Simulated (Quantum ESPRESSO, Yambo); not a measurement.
# AgBr (Fm-3m): Bethe-Salpeter spectra with Yambo, part 3 of 3

Aim: the absorption spectrum of AgBr (Fm-3m) with electron-hole interaction, and what each part of the kernel does.

Quantum ESPRESSO 7.5 and Yambo 5.3.0; PBE and many-body steps on it, plane waves. Known limits of the many-body steps: not at the basis limit; d shell near the gap, gap tends to lie low; no spin-orbit coupling; coarse k mesh; bindings not settled in the k mesh.

So far. Step 10 (Finite momentum (q 3)): The lowest state lies at 2.212 eV.

The database entry behind the starting cell differs from later determinations by our own check (about 0.6 % short of the room-temperature cell), so it need not match the best structure at ambient conditions.

## Step 12: Bands beyond the database

Level of this step: Bethe-Salpeter equation on PBE with a scissors shift, plane waves, norm-conserving pseudopotentials (Yambo).

bse10.in reads:

```
optics
bss
bse
em1s
dipoles
rim_cut
RandQpts= 1000000
RandGvec= 1 RL
Chimod= "HARTREE"
BSKmod= "SEX"
BSEmod= "resonant"
BSSmod= "d"
BSENGexx= 30 Ry
BSENGBlk= 6 Ry
% BSEQptR
 1 | 1 |
%
% BSEBands
 18 | 235 |
%
% BEnRange
 0 | 8 | eV
%
% BDmRange
 0.1 | 0.1 | eV
%
BEnSteps= 161
% BLongDir
 1 | 0 | 0 |
%
% BndsRnXs
 1 | 109 |
%
NGsBlkXs= 6 Ry
% LongDrXs
 1 | 1 | 1 |
%
% KfnQP_E
 1.91 | 1.0 | 1.0 |
%
WRbsWF
```

On the command line:

```
> OMP_NUM_THREADS=1 mpirun -n 4 yambo -F bse10.in -J bse10,bse3_W -C bse10 > bse10.log
```

Output:

```text
 Yambo, version 5.3.0

 [02] CORE Variables Setup
 =========================

  [... cell, symmetries and grids as in the set-up ...]

  [02.05] Energies & Occupations
  ==============================

  [X] === General ===
  [X] Electronic Temperature                        :  0.000000  0.000000 [eV K]
  [X] Bosonic    Temperature                        :  0.000000  0.000000 [eV K]
  [X] Finite Temperature mode                       : no
  [X] El. density                                   :  0.76131E+24 [cm-3]
  [X] Fermi Level                                   :  9.717580 [eV]

  [X] === Gaps and Widths ===
  [X] Conduction Band Min                           :  0.672400 [eV]
  [X] Valence Band Max                              :  0.000000 [eV]
  [X] Filled Bands                                  :  18
  [X] Empty Bands                                   :   19  215
  [X] Direct Gap                                    :  2.604421 [eV]
  [X] Direct Gap localized at k                     :  1
  [X] Indirect Gap                                  :  0.672400 [eV]
  [X] Indirect Gap between kpts                     :  3  1
  [X] Last valence band width                       :  2.284116 [eV]
  [X] 1st conduction band width                     :  4.310293 [eV]

 [03] Transferred momenta grid and indexing
 ==========================================

 IBZ Q-points                                      :   8
 BZ  Q-points                                      :   64

 K/Q-points units:
 rlu = crystal or reduced units; cc = cartesian coordinates; iku = interal k-units

 Q [1]          [rlu]:  0.000000  0.000000  0.000000
 Q [2]          [rlu]:  0.11377E-17  0.11377E-17  0.25000
 Q [3]          [rlu]: -0.22755E-17 -0.22755E-17 -0.50000
[...]
[K+QP] Indirect Gap between kpts                  :  3  1
  [K+QP] Last valence band width                    :  2.284116 [eV]
  [K+QP] 1st conduction band width                  :  6.220293 [eV]

  [coarse-grid] Minimum Bare Gap        [ev]:  0.672400
  [coarse-grid] Minimum Gap Correction  [ev]:  1.910000

  Eqp @ K [1]
  -90.14462 -60.67651 -60.67651 -60.67605 -60.67605 -60.67605 -53.66629 -53.66629
  -53.66629 -15.08413  -2.79598  -2.79598  -2.79598  -2.79495  -2.79495  -1.93202
   -1.93202  -1.93202   2.58240  11.83860  11.83860  11.83860  13.09041  13.71938
[...]
Eqp @ K [2]
[...]
Eqp @ K [3]
[...]
Eqp @ K [4]
[...]
Eqp @ K [5]
[...]
[... 2 further k-points ...]
  Eqp @ K [8]
[...]
16.83070  17.80121  20.97956  20.97956  21.03740  21.88266  23.92928  23.92928
   24.35712  25.12589  28.06483  29.67732  29.67732  29.70383  30.88389  30.88389

 [06] Dipoles
 ============

  [06.01] Setup: observables and procedures
  =========================================

  [WARNING] [r,Vnl^pseudo] included in position and velocity dipoles.

  [WARNING] In case H contains other non local terms, these are neglected

 [07] Static Dielectric Matrix
 =============================

 [08] Bethe Salpeter Equation driver
 ===================================

  [08.01] Bethe Salpeter Equation @q1
  ===================================

   [08.01.01] Transition pre-analysis @q1
   ======================================

   [08.01.02] Transition Groups build-up @q1
   =========================================

   [BSK] Transition groups (total):  16
   [BSK] Size (resonant):  12838
   [BSK]         (total):  12838
   [BSK] N. of matrices :  1

   [08.01.03] Loading Dipoles @q1
   ==============================

   [RD./bse3_W//ndb.dipoles]-------------------------------------------------------
    Brillouin Zone Q/K grids (IBZ/BZ)                :    8   64    8   64

[ERROR] STOP signal received while in[08.01.03] Loading Dipoles @q1
[ERROR] [DIP] Header not correct or missing while reading dipoles
```

The run stopped with an error.

The program's words: [ERROR] STOP signal received while in[08.01.03] Loading Dipoles @q1 [ERROR] [DIP] Header not correct or missing while reading dipoles

The fault put into this input: bands beyond the database.

## Step 13: Empty states on the mesh, 6×6×6 mesh, 67 bands

This step: Quantum ESPRESSO 7.5; DFT, PBE, plane waves, norm-conserving pseudopotentials.

pw.in reads:

```
&control
  calculation = 'nscf'
  prefix = 'x'
  outdir = 'o'
  pseudo_dir = 'pseudo'
/
&system
  ibrav = 0
  nat = 2
  ntyp = 2
  ecutwfc = 76.0
  nbnd = 67
  force_symmorphic = .true.
/
&electrons
  conv_thr = 1e-9
  electron_maxstep = 80
  diago_full_acc = .true.
  diago_thr_init = 5e-6
/
ATOMIC_SPECIES
  Ag 107.87 Ag.upf
  Br 79.904 Br.upf
CELL_PARAMETERS angstrom
  -0.0000000000 2.8701500000 2.8701500000
  2.8701500000 0.0000000000 2.8701500000
  2.8701500000 2.8701500000 0.0000000000
ATOMIC_POSITIONS crystal
  Ag 0.0000000000 0.0000000000 0.0000000000
  Br 0.5000000000 0.5000000000 0.5000000000
K_POINTS automatic
  6 6 6 0 0 0
```

On the command line:

```
> OMP_NUM_THREADS=1 mpirun -n 4 pw.x -nk 4 -in pw.in > pw.out
```

Output:

```text
[banner, memory and clock lines left out]
Program PWSCF v.7.5 starts

     Atomic positions and unit cell read from directory:
     o/x.save/

     Message from routine setup:
     using ibrav=0 with symmetry is DISCOURAGED, use correct ibrav instead

     G-vector sticks info

     bravais-lattice index     =            0
     lattice parameter (alat)  =       7.6704  a.u.
     unit-cell volume          =     319.1100 (a.u.)^3
     number of atoms/cell      =            2
     number of atomic types    =            2
     number of electrons       =        36.00
[...]
56.8132  58.4898  58.6444

          k = 0.1179 0.1179-0.1179 (  3593 PWs)   bands (ev):

[...]
59.0912  59.0913  61.3715

          k = 0.2357 0.2357-0.2357 (  3561 PWs)   bands (ev):

[...]
49.4597  49.5643  49.5643  50.4839  50.4839  51.1521  52.9587  53.6702
    53.6702  58.3127  58.3127  58.4312  60.0783  60.0783  61.0283  61.0283
    61.1661  61.2351  63.2549

          k =-0.3536-0.3536 0.3536 (  3582 PWs)   bands (ev):

     [... further k-points ...]

     highest occupied, lowest unoccupied level (ev):     9.7176   10.3900

     XML data file, pseudopotentials, collected wavefunctions
```

Wall time 8 s (4 MPI ranks); peak memory 0.28 GiB.

This step gave:

```
gap                                                           : 0.6724 eV
k of the valence top                                          : 0, 0, -0.5
k of the conduction bottom                                    : 0, 0, 0
least direct gap                                              : 2.604 eV
k points computed                                             : 16
lowest point of the top converged band, above the valence top : 48.93 eV
```

On this mesh the gap is 0.672 eV.

## Step 14: Conversion and set-up

This step: Yambo 5.3.0; conversion and set-up on PBE, plane waves, norm-conserving pseudopotentials.

On the command line:

```
> (cd o/x.save; p2y > p2y.log; mv SAVE ../..); yambo > setup.log
```

Output:

```text
 Yambo, version 5.3.0

 [02] CORE Variables Setup
 =========================

  [02.01] Unit cells
  ==================

  Cell kind             :  FCC
  Atoms in the cell     :  Ag  Br
  number of Ag atoms    :  1
  number of Br atoms    :  1

  List of atomic masses
  Mass of Ag    :  107.8700
  Mass of Br    :  79.90400

  List of atomic coordinates    : [cc]
  Ag1       :  0.000000  0.000000  0.000000  order 1
  Br1       :  5.423797  5.423797  5.423797  order 2

  Alat factors          :  5.423797  5.423797  5.423797 [a.u.]
  Direct lattice volume :  319.1100 [a.u.]
[...]
Q [ 1]         [rlu]:  0.000000  0.000000  0.000000
 Q [ 2]         [rlu]: -0.43032E-17 -0.43032E-17  0.16667
 Q [ 3]         [rlu]: -0.86065E-17 -0.86065E-17  0.33333
[...]
Q [ 8]         [rlu]:  0.45643E-16  0.16667     -0.33333
 Q [ 9]         [rlu]:  0.86065E-17  0.16667     -0.16667
 Q [10]         [rlu]: -0.14679E-17  0.33333      0.33333
     [... 4 further rows ...]
 Q [15]         [rlu]:  0.166667  0.333333 -0.333333
 Q [16]         [rlu]:  0.166667 -0.500000 -0.333333

  [03.01] X indexes
  =================

   [03.01.01] Sigma indexes
   ========================

 [06] Game Over & Game summary
```

## Step 15: k mesh (6×6×6)

This step: Bethe-Salpeter equation on PBE with a scissors shift, plane waves, norm-conserving pseudopotentials.

bse12.in, as its differences from bse10.in of step 12:

```diff
@@ -13,3 +13,3 @@
 BSENGexx= 30 Ry
-BSENGBlk= 6 Ry
+BSENGBlk= 4 Ry
 % BSEQptR
@@ -18,3 +18,3 @@
 % BSEBands
- 18 | 235 |
+ 16 | 23 |
 %
@@ -31,5 +31,5 @@
 % BndsRnXs
- 1 | 109 |
+ 1 | 67 |
 %
-NGsBlkXs= 6 Ry
+NGsBlkXs= 4 Ry
 % LongDrXs
```

On the command line:

```
> OMP_NUM_THREADS=1 mpirun -n 4 yambo -F bse12.in -J bse12 -C bse12 > bse12.log
```

Output:

```text
 Yambo, version 5.3.0

 [02] CORE Variables Setup
 =========================

  [... cell, symmetries and grids as in the set-up ...]

  [02.05] Energies & Occupations
  ==============================

  [X] === General ===
  [X] Electronic Temperature                        :  0.000000  0.000000 [eV K]
  [X] Bosonic    Temperature                        :  0.000000  0.000000 [eV K]
  [X] Finite Temperature mode                       : no
  [X] El. density                                   :  0.76131E+24 [cm-3]
[...]
[08.01.04] Independent Particles properties @q1
   ===============================================

   ==========================================================

   [BSE] Exchange components :   941
   [BSE] Correlation components :    59   331

    [08.01.05.01] Screened interaction header I/O
    =============================================

    [08.01.05.02] Main kernel loop
    ==============================

    [08.01.05.03] Wave-Function Phases
    ==================================

    [BSE] WF phases found       :  66.86198 [o/o]

   [08.01.06] BSE solver(s) @q1
   ============================

   [08.01.07] Diago Solver @q1
   ===========================

 [11] Game Over & Game summary
```

This step gave:

- transitions in the window: 3240
- direct gap of the transition levels: 4.514 eV
- lowest state: 4.236 eV
- first strong exciton (over a fiftieth of the strongest listed): 4.236 eV
- binding of the lowest state below the direct gap: 0.2781 eV
- Coulomb term of one mesh cell: 0.3123 eV

The binding is 0.89 times the screened Coulomb term of one mesh cell (0.31 eV), so it is not shown settled.

The lowest state lies at 4.236 eV, 0.278 eV under the direct gap.

The ε₂ has structure finer than the step of the table below, so its rows give means over 0.5 eV, whole bins alone (the curve runs from 0 to 8 eV). Peaks (eV: height): BSE 4.25: 4.84, 4.80: 12.7, 5.30: 15.2, 5.80: 17.0; no electron-hole interaction 5.10: 6.76, 5.65: 8.58, 6.70: 13.1, 7.70: 4.24.

Field along x; broadening 0.1 eV; transition window only. Limits: finite bands, cutoff and mesh; d shell near the gap, gap tends to lie low; no spin-orbit coupling; exciton not shown settled in the k mesh. The ε₂ by photon energy; means over each step:

| photon energy (eV) | BSE | no electron-hole interaction |
| --- | --- | --- |
| 0.5 | 0.0331 | 0.0248 |
| 1.0 | 0.0407 | 0.0296 |
| 1.5 | 0.0516 | 0.0362 |
| 2.0 | 0.0679 | 0.0454 |
| 2.5 | 0.0948 | 0.0593 |
| 3.0 | 0.146 | 0.0820 |
| 3.5 | 0.278 | 0.127 |
| 4.0 | 1.68 | 0.273 |
| 4.5 | 3.84 | 1.43 |
| 5.0 | 7.27 | 3.44 |
| 5.5 | 10.3 | 4.79 |
| 6.0 | 11.0 | 7.54 |
| 6.5 | 5.44 | 11.0 |
| 7.0 | 2.43 | 6.00 |
| 7.5 | 2.45 | 3.06 |

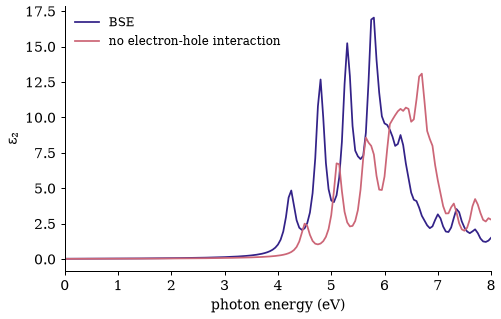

ε₂, plotted against photon energy.

The window of bands is narrower than in the first exciton run, so this row is not like for like with it.

The program warns that the window of bands cuts a degenerate level, which breaks the symmetry of states and spectrum.

## Step 16: The runs together

| run | mesh | transitions | broadening (eV) | direct gap (eV) | lowest state (eV) | binding (eV) | mesh cell's term (eV) | tallest peak (eV) | height |
| --- | --- | --- | --- | --- | --- | --- | --- | --- | --- |
| excitons | 4×4×4 | 2560 | 0.1 | 4.514 | 4.146 | 0.369 | 0.419 | 5.10 | 32.0 |
| levels from G0W0 | 4×4×4 | 2560 | 0.1 | 4.515 | 4.106 | 0.409 | 0.419 | 5.65 | 33.4 |
| triplet (no exchange term) | 4×4×4 | 2560 | 0.1 | 4.514 | 4.126 | 0.389 | 0.419 | - | - |
| beyond Tamm-Dancoff | 4×4×4 | 2048 | 0.1 | 4.514 | 4.145 | 0.369 | 0.419 | 5.10 | 31.4 |
| finite momentum (q 2) | 4×4×4 | 960 | 0.1 | - | 2.982 | - | - | 6.45 | 10.4 |
| finite momentum (q 3) | 4×4×4 | 960 | 0.1 | - | 2.212 | - | - | 7.15 | 1.81 |
| RPA with local fields (no direct term) | 4×4×4 | 2560 | 0.1 | 4.514 | - | - | - | 6.40 | 21.4 |
| k mesh (6×6×6) | 6×6×6 | 3240 | 0.1 | 4.514 | 4.236 | 0.278 | 0.312 | 5.80 | 17.0 |

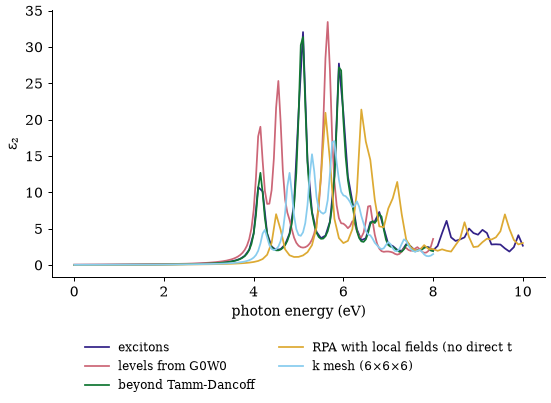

The spectra of the runs.

## Step 17: Outcome

```yaml
excitons: lowest state 4.146 eV (not settled in the k mesh)
levels_from_g0w0: lowest state 4.106 eV (not settled in the k mesh)
triplet_no_exchange_term: lowest state 4.126 eV (not settled in the k mesh)
beyond_tamm_dancoff: lowest state 4.145 eV (not settled in the k mesh)
finite_momentum_q_2: lowest state 2.982 eV (not settled in the k mesh)
finite_momentum_q_3: lowest state 2.212 eV (not settled in the k mesh)
rpa_with_local_fields_no_direct_term: tallest peak 6.4 eV
k_mesh_6x6x6: lowest state 4.236 eV (not settled in the k mesh)
```

In words: On the 4×4×4 mesh the lowest exciton lies at 4.146 eV, 0.369 eV below the direct gap; one cell of the mesh carries a screened Coulomb term of 0.42 eV, so this binding is not shown settled. Levels from G0W0, against «excitons (4×4×4)»: the lowest state moves by −0.040 eV (keys changed: BEnRange, KfnQP_E and BEnSteps). Triplet (no exchange term), against «excitons (4×4×4)»: the lowest state moves by −0.020 eV (keys changed: BSENGexx, BEnRange and BEnSteps). Triplets are dark. Beyond Tamm-Dancoff, against «excitons (4×4×4)»: the lowest state stays within 0.01 eV (keys changed: BSEBands, BSEmod, BEnRange, BEnSteps and the band window). Finite momentum (q 2), against «excitons (4×4×4)»: the lowest state moves by −1.164 eV (keys changed: BSEBands, BSEQptR, BEnRange, BEnSteps and the band window). Finite momentum (q 3), against «excitons (4×4×4)»: the lowest state moves by −1.933 eV (keys changed: BSEBands, BSEQptR, BEnRange, BEnSteps and the band window). RPA with local fields (no direct term), against «excitons (4×4×4)»: the tallest peak goes from 5.10 eV to 6.40 eV (keys changed: BSKmod, BSSmod and BSHayTrs). k mesh (6×6×6), against «excitons (4×4×4)»: the lowest state moves by +0.091 eV (keys changed: BndsRnXs, NGsBlkXs, BSEBands, BSENGBlk, BEnRange, BEnSteps, the mesh and the band window). A rigid shift treats all transitions alike. In the G0W0 table the openings from the upper filled bands to the empty bands at the same k run from +0.76 to +2.50 eV (median +1.41), where the shift is +1.91 eV, so peaks stand off by such differences. Lines within a few meV of each other can be one level split by numerical noise, or distinct levels. Screening is static and electronic alone, and only transitions inside the band window count. The 4×4×4 mesh is coarse for this cell, which bears on the long-range parts of exchange and screening. A d shell, filled or nearly so, lies near the gap. One-shot GW converges very slowly in bands there, not always from below, and on a semilocal start the gap tends to come out low; starts rich in exact exchange can overshoot instead. The many-body steps are scalar-relativistic: spin-orbit coupling is not in them.

[Paths, hosts, dates, memory and timing lines, banners, echoed tables and standing remarks are left out of the program output.]

[Logs are printed without paths, hosts, clocks, repeated set-up lines and the standing remarks that a program may print on its own settings, such as how far it seeks lower states.]

[Runs of the session that timed out or met a known fault of the program may be left out.]

[Hosts, paths, dates, database ids (printed as entryN), source tags and the programs' standing remarks are cut or masked in the printed files.]
